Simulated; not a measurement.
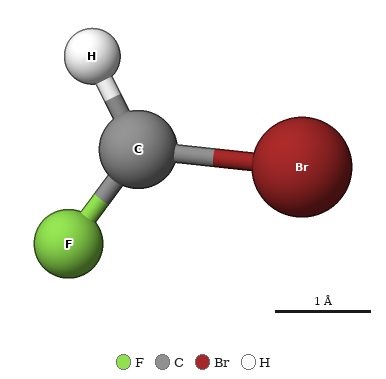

**Figure 1.** The input geometry (ball-and-stick view, seen at a tilt).

# Single-point calculation, with input and output: CHBrF (charge +1)

- system: CHBrF, charge +1
- method: RKS PBE0-D4/def2-TZVPP

The geometry comes from this level: PBE0-D4/def2-TZVP.

What the program printed
```
Functional definition: PBE0
  name "PBE0"
  cite "Adamo & Barone, J. Chem. Phys. 110, 6158 (1999) doi:10.1063/1.478522"
  cite "Perdew, Burke & Ernzerhof, Phys. Rev. Lett. 77, 3865 (1996) doi:10.1103/PhysRevLett.77.3865"
  parent pbe
  parameter a = 0.25
  parameter kappa = 0.804
  parameter beta = 0.06672455060314922
  exchange = (1 - a)*pbe_x(kappa = kappa, mu = beta*pi^2/3) + a*exact_x
  correlation = pbe_c(beta = beta)
808 factors; their error is unknown
mean field evaluation 1: about -73785.9212 eV, gradient 7.1e1 eV
mean field evaluation 2: about -73760.5544 eV, gradient 1.4e2 eV
mean field evaluation 4: about -73794.8047 eV, gradient 1.7e1 eV
mean field evaluation 8: about -73795.8541 eV, gradient 5.0e-1 eV
mean field -73795.85432509 eV, -2711.9476258203 hartree, gradient 7.4e-5 eV, S^2 0.000000; 0 other end points of the search recorded, 0 dependent functions left out
reference -73795.85434512 eV, -2711.9476265564 hartree; 25, 25 occupied and 99, 99 virtual orbitals, 808 factors
Total energy: -73795.89468838 eV, -2711.9491091438 hartree
```

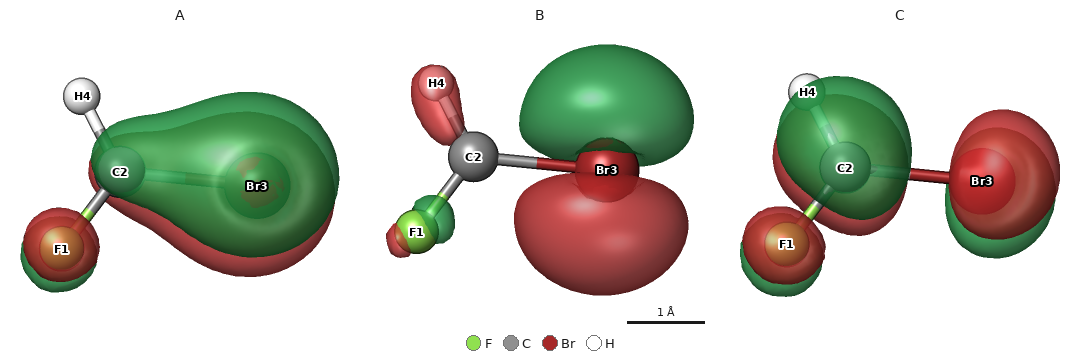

**Figure 2.** Three frontier orbitals at ±0.15 Å⁻³ᐟ² (green and red are the two phases). A is the HOMO−1 (−17.01 eV). B is the HOMO (−16.18 eV). C is the LUMO (−10.45 eV). By Hirshfeld shares it lies mainly on C2 (50 %), Br3 (30 %) and F1 (15 %); it changes sign across the molecular plane (π type); π-antibonding (a node) across F1–C2 and C2–Br3. The HOMO–LUMO gap is 5.73 eV between the orbital energies.

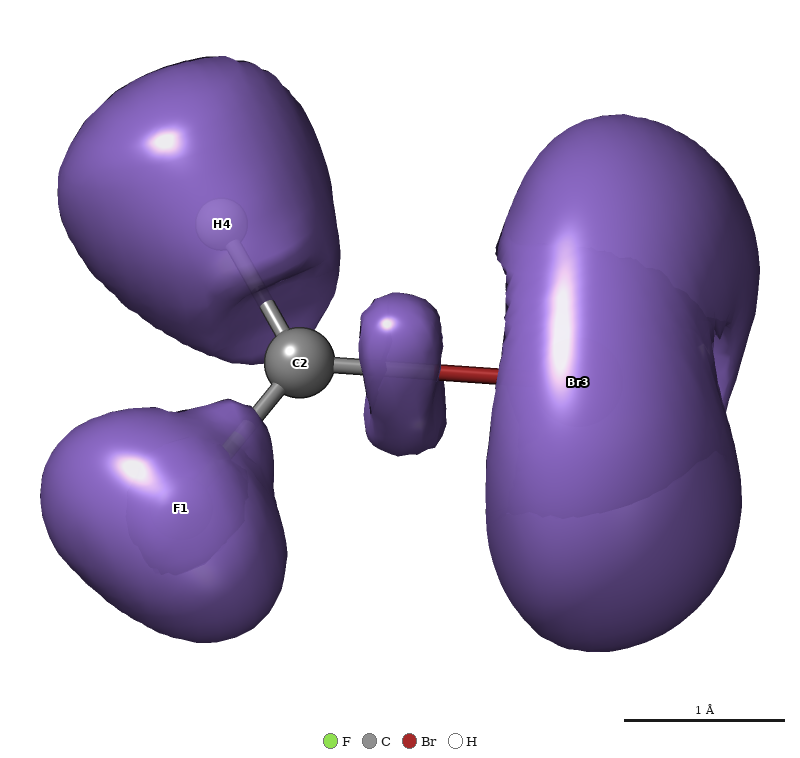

**Figure 3.** Isosurface of the ELF at 0.75 (purple), seen at a tilt. Core shells and regions of very low density are left out. Profiles from the grid: C–F (1.25 Å): the ELF peaks at about 0.85 between the atoms (a polar covalent bond).

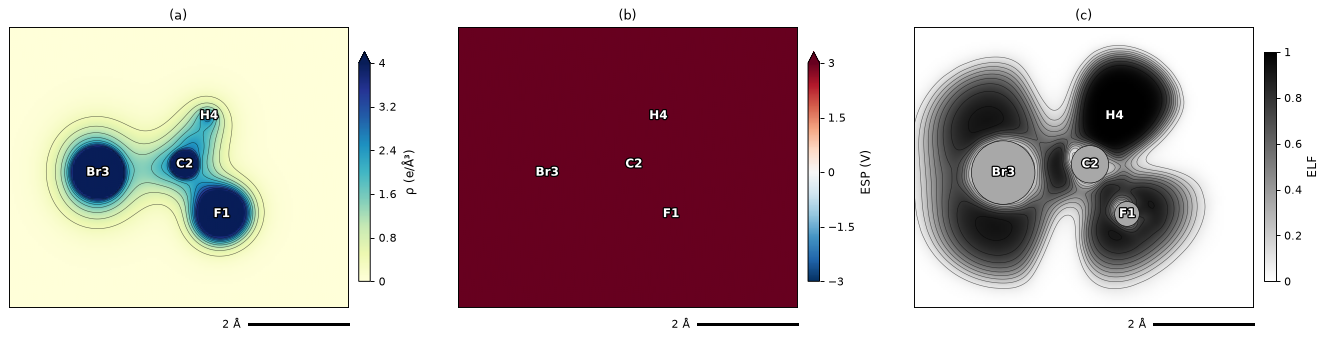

**Figure 4.** (a) electron density; (b) molecular electrostatic potential; (c) ELF on the molecular plane. Grey discs, where drawn, cover atomic cores. The plane passes through F, C, Br and H nuclei. The potential has no marked negative region in this plane.

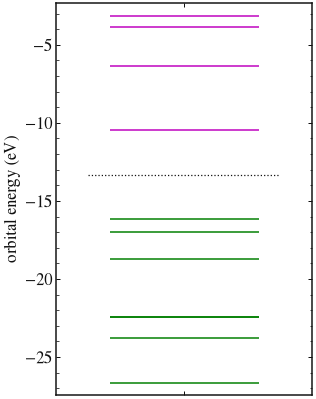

**Figure 5.** Orbital energies near the frontier; the dotted line parts filled from empty levels, and levels within 0.02 eV of each other stand side by side. Highest filled −16.18 eV, lowest empty −10.45 eV, 5.73 eV apart.

This output came from the following input.

Input
```yaml
crystal:
  periodic: [false, false, false]
  atoms:
    - {symbol: F, position_ang: [-1.165716, -0.406315, 0.391018]}
    - {symbol: C, position_ang: [-0.101587, 0.067169, -0.062821]}
    - {symbol: Br, position_ang: [1.465395, -0.520710, 0.482756]}
    - {symbol: H, position_ang: [-0.198091, 0.859854, -0.810952]}
basis:
  gaussian: {orbitals: def2-TZVPP}
total_charge: 1
hamiltonian: {xc: pbe0, dispersion: d4}
output: {orbitals: {seedname: orbitals}}
```

Command:
```bash
dft run in.yaml --threads 2 --pin off --events-out ev --progress --plain --max-ram 4352MiB
```

Summary

| quantity | value |
| --- | --- |
| outcome | converged |
| total energy | −73795.8947 eV |
| mean-field energy | −73795.8543 eV |
| dispersion energy | −0.0403 eV |
| SCF solution under orbital rotations | stable |
| HOMO | −16.18 eV |
| LUMO | −10.45 eV |
| hardware | 2 threads of AMD EPYC 7571, 11 GiB of memory available, shared host |
| wall time | 4 s (CPU time 7.4 s) |
| peak memory | 0.22 GiB |
